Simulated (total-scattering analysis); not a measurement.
# Aqueous N(CH₃)₄⁺ and BF₄⁻, 0.9 mol of salt per kg of water: G(r) peak by peak

Aqueous N(CH₃)₄⁺ and BF₄⁻, 0.9 mol of salt per kg of water at 420 K, in a periodic box of 856 atoms; classical molecular dynamics, stiff harmonic cages for PF₆ and BF₄ with UFF radii; MMFF94 bonds, angles, torsions, charges and radii (Halgren, J. Comput. Chem. 17, 490 (1996)) in harmonic and 12-6 forms; SPC/E water (Berendsen, Grigera and Straatsma, J. Phys. Chem. 91, 6269 (1987)); charges of ions scaled by 0.85. The density is 1.02 g/cm³, the mean pressure 0.2 GPa at fixed volume. All curves are averages over 8.0 ps.

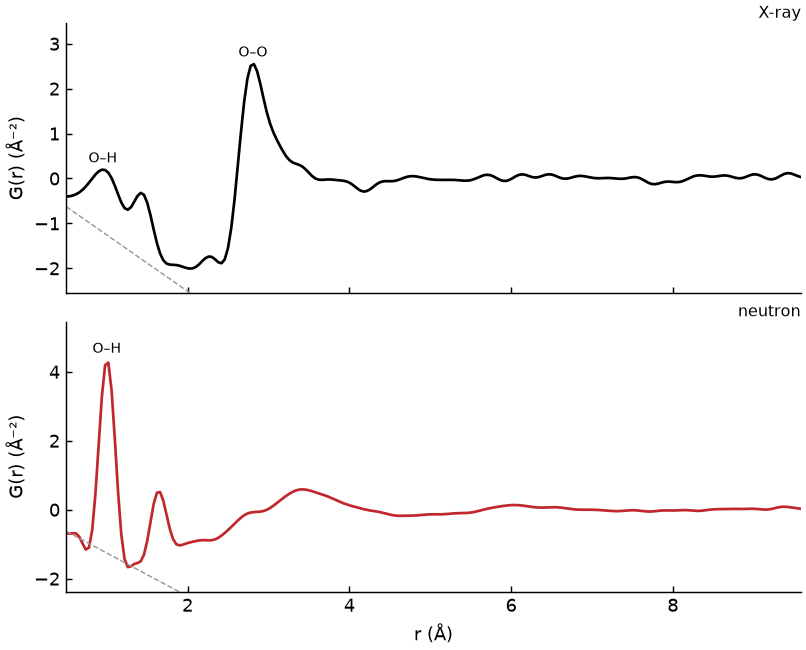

In the X-ray curve the peak at 0.95 Å comes mainly from O–H pairs and that at 2.81 Å from O–O pairs. In the neutron curve the peak at 1.00 Å comes mainly from O–H pairs. X-rays bring out O–O (50 % of their weight at Q = 0, 7 % for neutrons), neutrons H–H (46 % against 4 %). Hydrogen is taken as deuterium. For neutrons the sample is taken to hold ¹¹B alone, not the natural mixture. The dashed line is −4πρ₀r, with 0.0999 atoms per Å³, which an ideal G(r) follows below the shortest distance between atoms. The curves include the broadening of a measurement up to Q = 25 Å⁻¹ with a Lorch window.

Cost of the run (LAMMPS, dynamics of 45300 steps in all, BH140C4NO64F4, 856 atoms): 2.7 min of wall time on 1 thread of Arm Neoverse V1, shared host.

[The MMFF94 radii named for the starting cell were scaled by 0.96; in molecules described by MMFF94, hydrogen bound to N, O or S took a small fixed 12-6 site in their place.]
